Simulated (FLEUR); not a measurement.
# GdS: which magnetic order is lowest, part 3 of 3

Does GdS prefer parallel or opposed moments?

FLEUR MaX-R8.1; PBEsol with U = 6.7 eV, J = 0.7 eV on Gd f; all-electron FLAPW, Dirac cores, scalar-relativistic bands.

So far, largest spin moment in the muffin-tin sphere (μB): step 2 (order 1, typed as ferro +) 7.06; step 3 (start 2: antiferro q=(0,0,1/2) +-) 7.15; step 4 (run 3 (antiferro q=(0,1/2,1/2) +-)) 7.10.

### 6. Spin–orbit coupling, moments along [001]

Level of this step: PBEsol with U = 6.7 eV, J = 0.7 eV on Gd f; all-electron FLAPW, Dirac cores, scalar-relativistic bands with spin-orbit coupling (FLEUR).

Spin–orbit coupling ties the spins to the lattice and lets orbital moments form.

A new self-consistent run of the start antiferro q=(0,0,1/2) +-, with the moments along z. Here n_mmp_mat seeds f states of whole m by Hund's three rules. The k list default-1 (kpts.xml, not shown) is a Γ-centred 6×6×3 mesh.

The input, inp.xml:

```
<?xml version="1.0" encoding="UTF-8" standalone="no"?>
<fleurInput fleurInputVersion="0.39">
   <comment>
      GdS
   </comment>
   <calculationSetup>
      <cutoffs Kmax="3.69" Gmax="11.1" GmaxXC="11.1" numbands="128"/>
      <scfLoop itmax="130" minDistance="0.0001" maxIterBroyd="15" imix="Anderson" alpha="0.05" precondParam="0.0" spinf="2.0" sdNocoIR="T"/>
      <coreElectrons ctail="T" frcor="F" kcrel="0" coretail_lmax="0"/>
      <xcFunctional name="PBEs" relativisticCorrections="F"/>
      <magnetism jspins="2"/>
      <soc l_soc="T" theta="0.0" phi="0.0" spav="F"/>
      <expertModes spex="0" secvar="F"/>
      <geometryOptimization l_f="F" forcealpha="1.0" forcemix="BFGS" epsdisp="0.00001" epsforce="0.00001"/>
      <ldaU l_linMix="F" mixParam="0.05" spinf="1.0"/>
   </calculationSetup>
   <cell>
      <bzIntegration valenceElectrons="48.0" mode="hist" fermiSmearingEnergy="0.00293995">
         <kPointListSelection listName="default-1"/>
         <xi:include xmlns:xi="http://www.w3.org/2001/XInclude" href="kpts.xml"> </xi:include>
      </bzIntegration>
      <xi:include xmlns:xi="http://www.w3.org/2001/XInclude" href="sym.xml"> </xi:include>
      <bulkLattice scale="1.0">
         <bravaisMatrix>
            <row-1>    0.0000000000000000     5.2829153233779733     5.2829153233779733</row-1>
            <row-2>    5.2829153233779733     0.0000000000000000     5.2829153233779733</row-2>
            <row-3>   10.5658306467559466    10.5658306467559466     0.0000000000000000</row-3>
         </bravaisMatrix>
      </bulkLattice>
   </cell>
   <atomSpecies>
      <species name="Gadolinium7.000" element="Gd" atomicNumber="64">
         <mtSphere radius="2.8" gridPoints="925" logIncrement="0.014"/>
         <atomicCutoffs lmax="10" lnonsphr="8"/>
         <electronConfig flipSpins="F">
            <coreConfig>(1s1/2) (2s1/2) (2p1/2) (2p3/2) (3s1/2) (3p1/2) (3p3/2) (4s1/2) (3d3/2) (3d5/2) (4p1/2) (4p3/2) (4d3/2) (4d5/2)</coreConfig>
            <valenceConfig>(5s1/2) (5p1/2) (5p3/2) (6s1/2) (4f5/2) (4f7/2) (5d3/2) (5d5/2)</valenceConfig>
            <stateOccupation state="(4f5/2)" spinUp="2.5" spinDown="0.5"/>
            <stateOccupation state="(4f7/2)" spinUp="4.0" spinDown="0.0"/>
            <stateOccupation state="(5d3/2)" spinUp="0.4" spinDown="0.0"/>
            <stateOccupation state="(5d5/2)" spinUp="0.6" spinDown="0.0"/>
         </electronConfig>
         <energyParameters s="6" p="6" d="5" f="4"/>
         <ldaU l="3" U="6.7" J="0.7" l_amf="F"/>
         <lo type="SCLO" l="0" n="5" eDeriv="0"/>
         <lo type="SCLO" l="1" n="5" eDeriv="0"/>
      </species>
      <species name="Gadolinium-7.000" element="Gd" atomicNumber="64">
         <mtSphere radius="2.8" gridPoints="925" logIncrement="0.014"/>
         <atomicCutoffs lmax="10" lnonsphr="8"/>
         <electronConfig flipSpins="F">
            <coreConfig>(1s1/2) (2s1/2) (2p1/2) (2p3/2) (3s1/2) (3p1/2) (3p3/2) (4s1/2) (3d3/2) (3d5/2) (4p1/2) (4p3/2) (4d3/2) (4d5/2)</coreConfig>
            <valenceConfig>(5s1/2) (5p1/2) (5p3/2) (6s1/2) (4f5/2) (4f7/2) (5d3/2) (5d5/2)</valenceConfig>
            <stateOccupation state="(4f5/2)" spinUp="0.5" spinDown="2.5"/>
            <stateOccupation state="(4f7/2)" spinUp="0.0" spinDown="4.0"/>
            <stateOccupation state="(5d3/2)" spinUp="0.0" spinDown="0.4"/>
            <stateOccupation state="(5d5/2)" spinUp="0.0" spinDown="0.6"/>
         </electronConfig>
         <energyParameters s="6" p="6" d="5" f="4"/>
         <ldaU l="3" U="6.7" J="0.7" l_amf="F"/>
         <lo type="SCLO" l="0" n="5" eDeriv="0"/>
         <lo type="SCLO" l="1" n="5" eDeriv="0"/>
      </species>
      <species name="Sulfur (S)" element="S" atomicNumber="16">
         <mtSphere radius="2.03" gridPoints="671" logIncrement="0.017"/>
         <atomicCutoffs lmax="8" lnonsphr="6"/>
         <electronConfig flipSpins="F">
            <coreConfig>(1s1/2) (2s1/2) (2p1/2) (2p3/2)</coreConfig>
            <valenceConfig>(3s1/2) (3p1/2) (3p3/2)</valenceConfig>
            <stateOccupation state="(3p1/2)" spinUp="0.666667" spinDown="0.666667"/>
            <stateOccupation state="(3p3/2)" spinUp="1.333333" spinDown="1.333333"/>
         </electronConfig>
         <energyParameters s="3" p="3" d="3" f="4"/>
      </species>
   </atomSpecies>
   <atomGroups>
      <atomGroup species="Gadolinium7.000">
         <relPos label="                   1">.0000000000 .0000000000 .0000000000</relPos>
         <force calculate="T" relaxXYZ="TTT"/>
      </atomGroup>
      <atomGroup species="Gadolinium-7.000">
         <relPos label="                   2">.0000000000 .0000000000 1.000/2.000</relPos>
         <force calculate="T" relaxXYZ="TTT"/>
      </atomGroup>
      <atomGroup species="Sulfur (S)">
         <relPos label="                   3">1.000/2.000 1.000/2.000 1.000/4.000</relPos>
         <relPos label="                   4">1.000/2.000 1.000/2.000 -1.000/4.000</relPos>
         <force calculate="T" relaxXYZ="TTT"/>
      </atomGroup>
   </atomGroups>
   <output dos="F" band="F" slice="F">
      <bandDOS minEnergy="-.5*Htr" maxEnergy="0.5*Htr" sigma="0.015" storeEVData="T"/>
      <plotting iplot="0" polar="F">
         <plot TwoD="T" vec1="  1.0  0.0  0.0" vec2="  0.0  1.0  0.0" vec3="  0.0  0.0  1.0" zero="  0.0  0.0  0.0" file="plot"/>
      </plotting>
      <moessbauerParams electricFieldGradient="F" isomerShift="F" coreHyperfine="F" valenceHyperfine="F"/>
   </output>
</fleurInput>
```

The input, crystal.txt:

```
GdS
&input film=F cartesian=F /
0.00000000000  2.79559839630  2.79559839630
2.79559839630  0.00000000000  2.79559839630
5.59119679260  5.59119679260  0.00000000000
1.8897261246
1.0 1.0 1.0

4
64 0.00000000000  0.00000000000  0.00000000000 : 7.000
64 0.00000000000  0.00000000000  0.50000000000 : -7.000
16 0.50000000000  0.50000000000  0.25000000000
16 0.50000000000  0.50000000000  0.75000000000

&soc 0.0000000 0.0000000 /
&kpt div1=6 div2=6 div3=3 gamma=T /
```

Started as:

```console
$ OMP_NUM_THREADS=1 inpgen -f crystal.txt > inpgen.log  # inp.xml is then edited as shown
$ OMP_NUM_THREADS=1 mpirun -n 4 fleur_MPI > fleur.log
```

The log of the run:

```text
[banner, memory and clock lines left out]
Welcome to FLEUR        (www.flapw.de)
      MaX-Release 8.1          (www.max-centre.eu)

 ========== k-point set info ==========
 Selected k-point list: default-1
 k-point list type: mesh
 6 x 6 x 3
 Number of k points: 56

 [... set-up left out ...]
 Iteration:     1   Distance:      23.21696813 me/bohr^3
 Iteration:     2   Distance:      22.19626091 me/bohr^3
 Iteration:     3   Distance:       7.03072818 me/bohr^3
 Iteration:     4   Distance:       3.60281910 me/bohr^3
 Iteration:     5   Distance:       1.32640467 me/bohr^3
 Iteration:     6   Distance:       0.25135719 me/bohr^3
 Iteration:     7   Distance:       0.21507004 me/bohr^3
 Iteration:     8   Distance:       0.07372830 me/bohr^3
 Iteration:     9   Distance:       0.02835169 me/bohr^3
 Iteration:    10   Distance:       0.01371260 me/bohr^3
 Iteration:    11   Distance:       0.00184866 me/bohr^3
 Iteration:    12   Distance:       0.00137113 me/bohr^3
 Iteration:    13   Distance:       0.00036931 me/bohr^3
 Iteration:    14   Distance:       0.00018414 me/bohr^3
 Iteration:    15   Distance:       0.00017296 me/bohr^3
 Iteration:    16   Distance:       0.00015902 me/bohr^3
 Iteration:    17   Distance:       0.00009780 me/bohr^3

 ********************************************************************
 Run finished successfully
 Stop message:
   all done
 ********************************************************************

--- out.xml (last complete iteration) ---
<iteration numberForCurrentRun="   17" overallNumber="   17">
         [... left out ...]
         <bandgap value="0.0000033780" units="eV"/>
         <sumValenceSingleParticleEnergies value="-7.1686366700" units="Htr"/>
         <FermiEnergy value="0.3772923606" units="Htr"/>
         [... left out ...]
         <magneticMomentsInMTSpheres units="muBohr">
            <globalMagMoment atomType="1" vec="0.00000   0.00000   7.13800"/>
            <globalMagMoment atomType="2" vec="0.00000   0.00000  -7.13800"/>
            <globalMagMoment atomType="3" vec="0.00000   0.00000   0.00000"/>
         </magneticMomentsInMTSpheres>
         <orbitalMomentsInMTSpheres units="muBohr">
            <globalMagMoment atomType="1" vec="-0.00084  -0.00084  -0.00805"/>
            <globalMagMoment atomType="2" vec="0.00084   0.00084   0.00805"/>
            <globalMagMoment atomType="3" vec="0.00000   0.00000   0.00000"/>
         </orbitalMomentsInMTSpheres>
         [... left out ...]
         <totalEnergy value="   -23350.8983594188" units="Htr">
            <sumOfEigenvalues value="   -14320.5093848361">
               <coreElectrons value="-14313.3407481661"/>
               <valenceElectrons value="-7.1686366700"/>
            </sumOfEigenvalues>
         [... left out ...]
            <freeEnergy value="-23350.8990480149"/>
            <extrapolationTo0K value="-23350.8987037169"/>
         </totalEnergy>
         [... left out ...]
         <ldaUDensityMatrixConvergence>
            <distance spin="1" distance="0.000001"/>
            <distance spin="2" distance="0.000002"/>
         </ldaUDensityMatrixConvergence>
         <densityConvergence units="me/bohr^3">
            <chargeDensity spin="1" distance="0.0000506727"/>
            <chargeDensity spin="2" distance="0.0000684462"/>
            <overallChargeDensity distance="0.0000702860"/>
            <spinDensity distance="0.0000978012"/>
         </densityConvergence>
      </iteration>
```

The job ended after 3.2 min (4 MPI ranks of Intel Xeon Platinum 8488C (Sapphire Rapids), shared host; peak memory 0.82 GiB).

Spin moment in the muffin-tin sphere by atom:

| atom | spin moment in the muffin-tin sphere (μB) |
| --- | --- |
| Gd1 | 7.14 |
| Gd2 | -7.14 |
| S3 | 0.00 |
| S4 | 0.00 |

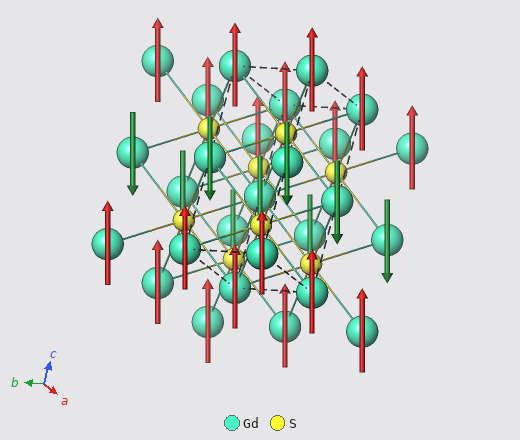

Spin moment in the muffin-tin sphere as arrows, the longest 7.14 μB. Up and down stand for the sign. Arrows give size and sign along the axis of quantisation, drawn up and down the page. The two directions have two colours. Bonds to atoms that aren't drawn are left out. 2×2×1 cells are drawn. Some periodic images of atoms are drawn too.

This step gave:

| Quantity | Value |
| --- | --- |
| free energy | -635410.3332 eV |
| program's band gap on this mesh (in a metal only a level spacing) | 3.38e-6 eV |
| magnetization | 0 μB |
| final state | antiferromagnetic |
| orbital moment along the spin | -0.00805 μB |

Orbital moment in the sphere, along the spin axis by atom:

| atom | orbital moment in the sphere, along the spin axis (μB) |
| --- | --- |
| Gd1 | -0.0080 |
| Gd2 | 0.0080 |
| S3 | 0.0000 |
| S4 | 0.0000 |

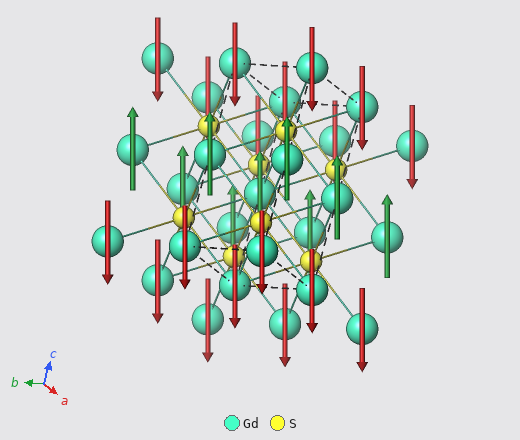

Orbital moment in the sphere, along the spin axis as arrows, the longest 0.00805 μB. Up and down stand for the sign. Arrows give size and sign along the axis of quantisation, drawn up and down the page. The two directions have two colours. Bonds to atoms that aren't drawn are left out. 2×2×1 cells are drawn. Some periodic images of atoms are drawn too.

### 7. Summary of results

```
lowest state found                                                          : antiferromagnetic (typed antiferro q=(0,0,1/2) +-)
largest site spin moment                                                    : 7.15 μB
next finished state                                                         : antiferromagnetic, 16.5 meV a seeded atom higher
orbital moment on the atom of largest spin, along its spin (spin–orbit run) : -0.00805 μB
spin plus orbital moment                                                    : Gd 7.13 μB
```

In words: The lowest state found is antiferromagnetic, reached from the start antiferro q=(0,0,1/2) +-, with moments up to 7.15 μB. The next finished state costs 17 meV a seeded atom. The shell is near half filling, where Hund's rules give no orbital moment. This is the lowest of 3 finished starts, no proof of the ground state. The f shell is half filled, so the spin-only picture is fair.

[Logs and program files are shortened in this print: banners, set-up blocks, solver, clock and traceback lines can be left out without a mark of their own.]

[Logs are printed without paths, hosts, clocks, repeated set-up lines and the standing remarks that a program may print on its own settings, such as how far it seeks lower states.]

[Hosts, paths, dates, database ids (printed as entryN), source tags and the programs' standing remarks are cut or masked in the printed files.]

[Where a cell is said to come from a database of computed structures, the database is the Materials Project.]
